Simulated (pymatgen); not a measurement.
# Simulated X-ray powder pattern of EuRhGe₃

EuRhGe₃ (space group I4mm, No. 107), with a = 4.410 Å and c = 10.070 Å (computed by DFT). This is a computed pattern, not a measured one: kinematic X-ray intensities for X-rays of 0.4592 Å from 2° to 19°, with B factors of 0.8 to 1.2 Å² and neutral spherical atoms. Lines under 1 % of the strongest are left out.

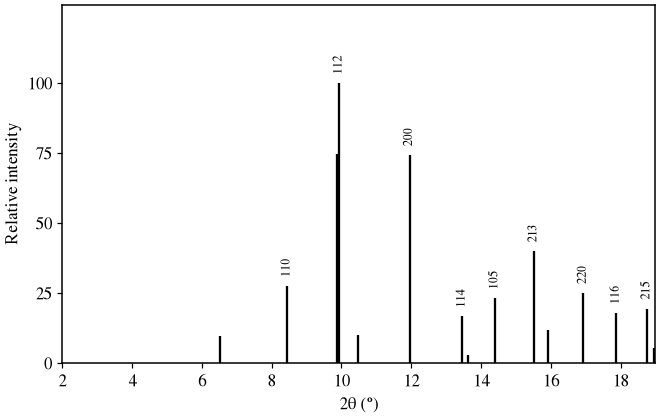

The highest line, (112), stands at 2θ = 9.94° (d = 2.651 Å). The next strongest, (103) at 9.86°, reaches 75 % of it. Towards low angles the pattern ends with (101) at 6.52°, from planes 4.040 Å apart. No line with an odd h + k + l appears, since the cell is body-centred.

The run (pymatgen, X-ray powder pattern, EuGe3Rh) took 1.3 s on 1 thread of Arm Neoverse V2, shared host.
